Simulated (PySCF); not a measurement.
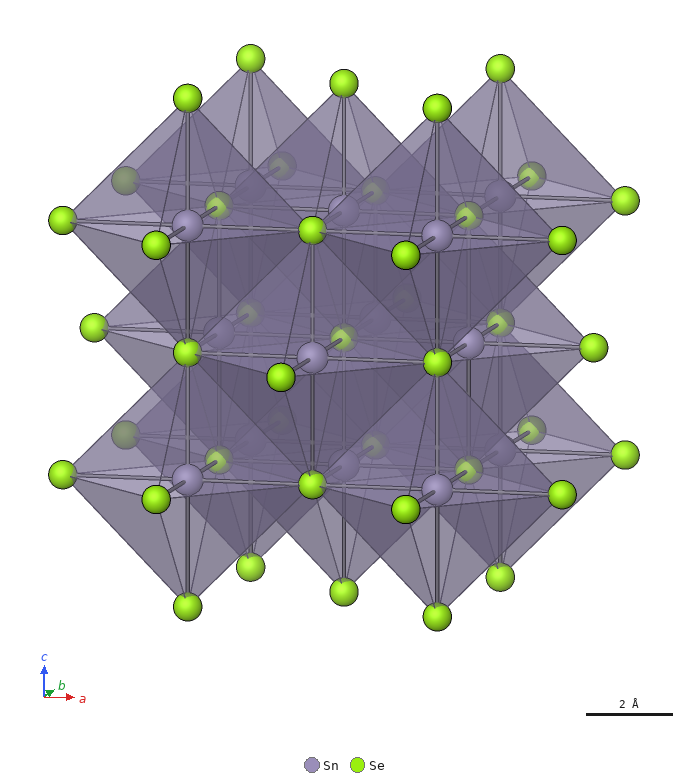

Fig. 1: The structure (polyhedral view of the cell 4 times as large as that of the calculation, set on its symmetry axes, seen slightly off an axis; polyhedra are completed across the faces of the cell).

## Band-structure run, with input and output: SnSe

System: SnSe (Fm-3m, 2 atoms in the cell).
Method: Kohn-Sham DFT of a periodic cell in Gaussian orbitals, r2SCAN, DZVP-MOLOPT-SR/GTH-PBE, no spin polarisation (PySCF 2.14.0).

The structure derives from an entry of the Crystallography Open Database. It belongs to a series of runs on one base structure; here: functional = r2SCAN.

**The input**
```python
import json
import numpy as np
from pyscf.pbc import gto, scf, dft, df

cell = gto.Cell()
cell.basis = {'Se': 'DZVP-MOLOPT-SR-GTH-q6', 'Sn': 'DZVP-MOLOPT-SR-GTH-q4'}
cell.pseudo = {'Se': 'GTH-PBE-q6', 'Sn': 'GTH-PBE-q4'}
cell.fromfile('SnSe.cif')
cell.ke_cutoff = 50  # hartree
cell.exp_to_discard = 0.02
cell.precision = 1e-08
cell.space_group_symmetry = True
cell.symmorphic = False
cell.max_memory = 5880  # MB
cell.verbose = 4
cell.build()

res = {}
kpts = cell.make_kpts([5, 5, 5], space_group_symmetry=True, time_reversal_symmetry=True)
cell.space_group_symmetry = False  # the mesh holds the operations; no search on the supercells of the integral code
mf = dft.KRKS(cell, kpts, xc='r2scan')
mf = mf.multigrid_numint()
mf = mf.smearing(sigma=0.00183747, method='fermi')  # hartree
mf.conv_tol = 1e-07
mf.max_cycle = 60

mf.kernel()
res.update(converged=bool(mf.converged), e_tot=mf.e_tot, nelec=cell.nelectron, nao=cell.nao, mesh=list(map(int, cell.mesh)), a=cell.lattice_vectors().tolist(), coords=cell.atom_coords().tolist(),
           mo_energy=[np.real(x).tolist() for x in mf.mo_energy], mo_occ=[np.real(x).tolist() for x in mf.mo_occ])
res.update(e_free=mf.e_free, e_zero=mf.e_zero)
res.update(kpts=kpts.kpts_scaled_ibz.tolist(), weights=kpts.weights_ibz.tolist())
res['parts'] = {k: float(np.real(v)) for k, v in mf.scf_summary.items() if np.isscalar(v)}
json.dump(res, open('results.json', 'w'))
if not mf.converged:
    raise SystemExit('SCF not converged')

print('levels (eV)')
for i, kp in enumerate(res['kpts'][:40]):
    print('k %7.4f %7.4f %7.4f  ' % tuple(kp), ' '.join('%.3f' % (x * 27.211386) for x in res['mo_energy'][i][:10]))

mf = mf.to_khf()  # unfold to the whole mesh
kpts = mf.kpts
# Mulliken populations
dm, s = np.asarray(mf.make_rdm1()), np.asarray(mf.get_ovlp())
sites = cell.aoslice_by_atom()[:, 2:]
tot = np.einsum('kij,kji->i', dm, s).real / len(kpts)
res['mulliken'] = [cell.atom_charge(i) - tot[a0:a1].sum() for i, (a0, a1) in enumerate(sites)]
print('Mulliken charges', np.round(res['mulliken'], 5))

scaled = np.array([[0.0, 0.0, 0.0], [0.1, 0.0, 0.1], [0.2, 0.0, 0.2], [0.3, 0.0, 0.3], [0.4, 0.0, 0.4], [0.5, 0.0, 0.5], [0.5, 0.125, 0.625], [0.5, 0.25, 0.75], [0.375, 0.375, 0.75], [0.3125, 0.3125, 0.625], [0.25, 0.25, 0.5], [0.1875, 0.1875, 0.375], [0.125, 0.125, 0.25], [0.0625, 0.0625, 0.125], [0.0, 0.0, 0.0], [0.1, 0.1, 0.1], [0.2, 0.2, 0.2], [0.3, 0.3, 0.3], [0.4, 0.4, 0.4], [0.5, 0.5, 0.5], [0.53125, 0.4375, 0.53125], [0.5625, 0.375, 0.5625], [0.59375, 0.3125, 0.59375], [0.625, 0.25, 0.625], [0.5625, 0.25, 0.6875], [0.5, 0.25, 0.75], [0.5, 0.3, 0.7], [0.5, 0.35, 0.65], [0.5, 0.4, 0.6], [0.5, 0.45, 0.55], [0.5, 0.5, 0.5], [0.475, 0.475, 0.55], [0.45, 0.45, 0.6], [0.425, 0.425, 0.65], [0.4, 0.4, 0.7], [0.375, 0.375, 0.75], [0.625, 0.25, 0.625], [0.583333, 0.166667, 0.583333], [0.541667, 0.083333, 0.541667], [0.5, 0.0, 0.5]])  # GXWKGLUWLK,UX
e_kn = mf.get_bands(cell.get_abs_kpts(scaled))[0]
res.update(band_k=np.asarray(scaled).tolist(), bands=np.asarray(e_kn).real.tolist())
for kp, e in zip(scaled, np.asarray(e_kn).real):
    print('k %7.4f %7.4f %7.4f  ' % tuple(kp), ' '.join('%8.3f' % (x * 27.211386) for x in e[:11]))
res['done'] = True
json.dump(res, open('results.json', 'w'))
```

**File SnSe.cif**
```
data_SnSe
_cell_length_a 4.25678282
_cell_length_b 4.25678282
_cell_length_c 4.25678282
_cell_angle_alpha 60.00000000
_cell_angle_beta 60.00000000
_cell_angle_gamma 60.00000000
_space_group_name_H-M_alt 'P1'
_space_group_name_Hall 'P 1'
_space_group_IT_number 1
loop_
_space_group_symop_operation_xyz
'x,y,z'
loop_
_atom_site_label
_atom_site_type_symbol
_atom_site_symmetry_multiplicity
_atom_site_Wyckoff_symbol
_atom_site_fract_x
_atom_site_fract_y
_atom_site_fract_z
_atom_site_occupancy
Sn1 Sn 1 a 0.0000000000 0.0000000000 0.0000000000 1
Se1 Se 1 a 0.5000000000 0.5000000000 0.5000000000 1
```

Machine: 4 threads of AMD EPYC (Zen 3), 192 GiB of memory available, shared host.

Command:
```bash
OMP_NUM_THREADS=4 python -u run.py > log
```

**What the program printed**
```
Discarded 0 diffused primitive functions, 0 contracted functions
time reversal: False
k-points in IBZ                         weights
  0:  0.000000,  0.000000,  0.000000    1/125
  1:  0.600000,  0.600000, -0.000000    6/125
  2:  0.600000,  0.600000,  0.600000    8/125
  3:  0.800000,  0.400000,  0.400000    12/125
  4:  0.800000,  0.600000,  0.400000    24/125
  5:  0.800000,  0.800000,  0.000000    6/125
  6:  0.800000,  0.800000,  0.200000    24/125
  7:  0.800000,  0.800000,  0.400000    24/125
  8:  0.800000,  0.800000,  0.600000    12/125
  9:  0.800000,  0.800000,  0.800000    8/125

******** <class 'pyscf.pbc.scf.smearing.SmearingKsymAdaptedKRKS'> ********
method = SmearingKsymAdaptedKRKS
initial guess = minao
damping factor = 0
level_shift factor = 0
DIIS = <class 'pyscf.scf.diis.CDIIS'>
diis_start_cycle = 1
diis_space = 8
diis_damp = 0
SCF conv_tol = 1e-07
SCF conv_tol_grad = None
SCF max_cycles = 60
direct_scf = True
direct_scf_tol = 1e-13

******** PBC SCF flags ********
N kpts (BZ) = 125
N kpts (IBZ) = 10
Exchange divergence treatment (exxdiv) = ewald
    madelung (= occupied orbital energy shift) = 0.08060480154139119
    Total energy shift due to Ewald probe charge = -1/2 * Nelec*madelung = -0.403024007707
DF object = <pyscf.pbc.df.fft.FFTDF object>
XC functionals = r2scan
small_rho_cutoff = 0
Uniform grid, mesh = [27 27 27]
Set gradient conv threshold to 0.000316228
nelec by numeric integration = 10.000000000000004
init E= -12.8350923099822
    sigma = 0.00183747  Optimized mu = 0.235414163748  entropy = 6.44918988466e-06
nelec by numeric integration = 9.999999999999995
    Total E(T) = -12.9381193574311  Free energy = -12.9381193692813  E0 = -12.9381193633562
cycle= 1 E= -12.9381193574311  delta_E= -0.103  |g|= 0.41  |ddm|= 6.81
    sigma = 0.00183747  Optimized mu = 0.242293979495  entropy = 0.00748840550473
nelec by numeric integration = 9.99999999999999
    Total E(T) = -12.9287721103003  Free energy = -12.9287858700207  E0 = -12.9287789901605
cycle= 2 E= -12.9287721103003  delta_E= 0.00935  |g|= 0.553  |ddm|= 2.87
    sigma = 0.00183747  Optimized mu = 0.233557183294  entropy = 6.99029881998e-05
nelec by numeric integration = 9.999999999999991
    Total E(T) = -12.9510015211367  Free energy = -12.9510016495814  E0 = -12.951001585359
cycle= 3 E= -12.9510015211367  delta_E= -0.0222  |g|= 0.00665  |ddm|= 1.71
    sigma = 0.00183747  Optimized mu = 0.233535485545  entropy = 7.35376438347e-05
nelec by numeric integration = 9.999999999999991
    Total E(T) = -12.9510051844475  Free energy = -12.9510053195707  E0 = -12.9510052520091
cycle= 4 E= -12.9510051844475  delta_E= -3.66e-06  |g|= 0.000281  |ddm|= 0.0204
    sigma = 0.00183747  Optimized mu = 0.233540899997  entropy = 7.36716712503e-05
nelec by numeric integration = 9.999999999999991
    Total E(T) = -12.9510051892677  Free energy = -12.9510053246372  E0 = -12.9510052569525
cycle= 5 E= -12.9510051892677  delta_E= -4.82e-09  |g|= 6.18e-06  |ddm|= 0.000772
    sigma = 0.00183747  Optimized mu = 0.23354100224  entropy = 7.36776802054e-05
nelec by numeric integration = 9.999999999999995
    Total E(T) = -12.9510051892495  Free energy = -12.95100532463  E0 = -12.9510052569397
Extra cycle  E= -12.9510051892495  delta_E= 1.83e-11  |g|= 6.71e-06  |ddm|= 3.54e-05
converged SCF energy = -12.9510051892495
levels (eV)
k  0.0000  0.0000  0.0000   -8.679 0.704 3.527 3.527 3.527 10.600 10.600 10.600 12.656 12.656
k  0.6000  0.6000 -0.0000   -7.595 -0.905 1.251 2.127 2.127 9.624 11.307 11.522 11.522 16.778
k  0.6000  0.6000  0.6000   -7.814 -2.317 3.699 3.699 5.735 7.074 7.475 7.475 15.232 17.272
k  0.8000  0.4000  0.4000   -7.437 -1.226 0.382 2.323 2.925 9.842 10.277 11.541 12.047 19.188
k  0.8000  0.6000  0.4000   -7.499 -1.620 1.323 1.463 4.667 7.780 10.770 10.873 13.316 16.258
k  0.8000  0.8000  0.0000   -8.310 -0.566 2.921 2.921 4.876 7.575 10.641 10.641 11.130 15.516
k  0.8000  0.8000  0.2000   -7.826 -1.636 2.527 2.755 3.946 8.426 9.566 9.872 11.947 18.008
k  0.8000  0.8000  0.4000   -7.584 -2.200 1.822 3.241 4.665 7.777 8.112 10.311 15.014 16.558
k  0.8000  0.8000  0.6000   -8.008 -1.523 2.203 3.876 5.792 6.910 7.633 10.446 14.158 14.518
k  0.8000  0.8000  0.8000   -8.399 -0.665 3.568 3.568 4.567 8.927 9.008 9.008 13.382 13.862
Mulliken charges [ 0.5183 -0.5183]
nelec by numeric integration = 9.999999999999995
k  0.0000  0.0000  0.0000     -8.679    0.704    3.527    3.527    3.527   10.600   10.600   10.600   12.656   12.656   12.656
k  0.1000  0.0000  0.1000     -8.582    0.185    3.348    3.348    4.302    8.955   10.522   10.522   12.162   13.511   13.511
k  0.2000  0.0000  0.2000     -8.310   -0.566    2.921    2.921    4.876    7.575   10.641   10.641   11.130   15.516   15.615
k  0.3000  0.0000  0.3000     -7.935   -0.990    2.460    2.460    3.102    9.178   10.202   11.047   11.047   16.173   18.562
k  0.4000  0.0000  0.4000     -7.595   -0.905    1.251    2.127    2.127    9.624   11.307   11.522   11.522   16.778   20.192
k  0.5000  0.0000  0.5000     -7.455   -0.399    0.112    2.008    2.008    9.432   11.744   11.744   12.455   17.028   19.226
k  0.5000  0.1250  0.6250     -7.432   -0.993    0.322    1.630    3.294    9.713   10.157   12.135   12.253   18.059   18.488
k  0.5000  0.2500  0.7500     -7.409   -1.384    0.900    0.900    4.997    7.530   11.340   11.340   14.445   14.445   18.405
k  0.3750  0.3750  0.7500     -7.442   -1.486    0.531    2.494    3.282    9.547    9.741   11.844   12.104   18.382   19.219
k  0.3125  0.3125  0.6250     -7.527   -1.907    1.026    3.035    4.248    8.414    8.526   11.268   14.525   16.535   17.337
k  0.2500  0.2500  0.5000     -7.753   -1.874    1.656    3.605    5.295    7.289    7.732   10.737   15.061   15.619   17.324
k  0.1875  0.1875  0.3750     -8.075   -1.397    2.339    3.900    5.714    7.043    7.702   10.400   13.969   14.285   17.066
k  0.1250  0.1250  0.2500     -8.387   -0.614    2.957    3.806    4.860    8.325    8.532   10.341   13.225   13.364   14.871
k  0.0625  0.0625  0.1250     -8.603    0.248    3.379    3.611    3.976    9.786    9.802   10.492   12.797   12.831   13.289
k  0.0000  0.0000  0.0000     -8.679    0.704    3.527    3.527    3.527   10.600   10.600   10.600   12.656   12.656   12.656
k  0.1000  0.1000  0.1000     -8.606    0.254    3.536    3.536    3.892   10.020   10.029   10.029   12.898   12.977   12.977
k  0.2000  0.2000  0.2000     -8.399   -0.665    3.568    3.568    4.567    8.927    9.008    9.008   13.382   13.862   13.862
k  0.3000  0.3000  0.3000     -8.101   -1.605    3.628    3.628    5.195    7.898    8.096    8.096   14.177   15.301   15.301
k  0.4000  0.4000  0.4000     -7.814   -2.317    3.699    3.699    5.735    7.074    7.475    7.475   15.232   17.272   17.272
k  0.5000  0.5000  0.5000     -7.688   -2.589    3.732    3.732    6.124    6.582    7.253    7.253   15.811   19.222   19.222
k  0.5312  0.4375  0.5312     -7.660   -2.502    3.115    3.558    5.576    6.729    7.533    8.493   15.559   17.898   18.828
k  0.5625  0.3750  0.5625     -7.584   -2.250    2.031    3.178    4.587    7.810    8.207   10.023   14.601   16.977   18.480
k  0.5938  0.3125  0.5938     -7.494   -1.869    1.067    2.789    3.833    8.842    9.006   11.220   13.230   17.357   18.580
k  0.6250  0.2500  0.6250     -7.442   -1.486    0.531    2.494    3.282    9.547    9.741   11.844   12.104   18.382   19.219
k  0.5625  0.2500  0.6875     -7.427   -1.440    0.626    1.606    4.282    8.290   10.653   11.718   12.905   16.373   18.902
k  0.5000  0.2500  0.7500     -7.409   -1.384    0.900    0.900    4.997    7.530   11.340   11.340   14.445   14.445   18.405
k  0.5000  0.3000  0.7000     -7.438   -1.584    1.073    1.243    4.988    7.442   10.998   11.229   14.427   14.490   19.007
k  0.5000  0.3500  0.6500     -7.511   -1.962    1.570    2.029    4.994    7.227    9.973   10.727   14.577   15.074   20.242
k  0.5000  0.4000  0.6000     -7.597   -2.298    2.328    2.922    5.146    6.956    8.639    9.698   15.066   16.306   19.303
k  0.5000  0.4500  0.5500     -7.664   -2.515    3.209    3.551    5.727    6.550    7.562    8.357   15.606   17.938   18.990
k  0.5000  0.5000  0.5000     -7.688   -2.589    3.732    3.732    6.124    6.582    7.253    7.253   15.811   19.222   19.222
k  0.4750  0.4750  0.5500     -7.670   -2.534    3.308    3.617    5.802    6.542    7.437    8.183   15.654   18.218   18.931
k  0.4500  0.4500  0.6000     -7.618   -2.369    2.470    3.340    4.953    7.365    7.909    9.428   15.082   17.175   18.575
k  0.4250  0.4250  0.6500     -7.547   -2.109    1.613    3.016    4.259    8.245    8.524   10.561   14.051   17.000   18.458
k  0.4000  0.4000  0.7000     -7.479   -1.786    0.915    2.721    3.707    9.017    9.163   11.394   12.975   17.541   18.665
k  0.3750  0.3750  0.7500     -7.442   -1.486    0.531    2.494    3.282    9.547    9.741   11.844   12.104   18.382   19.219
k  0.6250  0.2500  0.6250     -7.442   -1.486    0.531    2.494    3.282    9.547    9.741   11.844   12.104   18.382   19.219
k  0.5833  0.1667  0.5833     -7.439   -1.040    0.300    2.229    2.699    9.889   10.630   11.385   12.165   18.696   19.708
k  0.5417  0.0833  0.5417     -7.449   -0.602    0.159    2.064    2.218    9.605   11.405   11.570   12.379   17.507   19.391
k  0.5000  0.0000  0.5000     -7.455   -0.399    0.112    2.008    2.008    9.432   11.744   11.744   12.455   17.028   19.226
```

**Key numbers**

```tsv
quantity	value
outcome	converged
space group (tolerance 0.01 Å)	Fm-3m (225)
electrons treated	10
free energy	−352.4148 eV
total energy	−352.4148 eV
Fermi energy of the self-consistent step	6.355 eV
gap on the k-point mesh	1.12 eV
gap on the band path	0.42 eV
wall time	57 s (CPU time 3.5 min)
peak memory	4.5 GiB
```
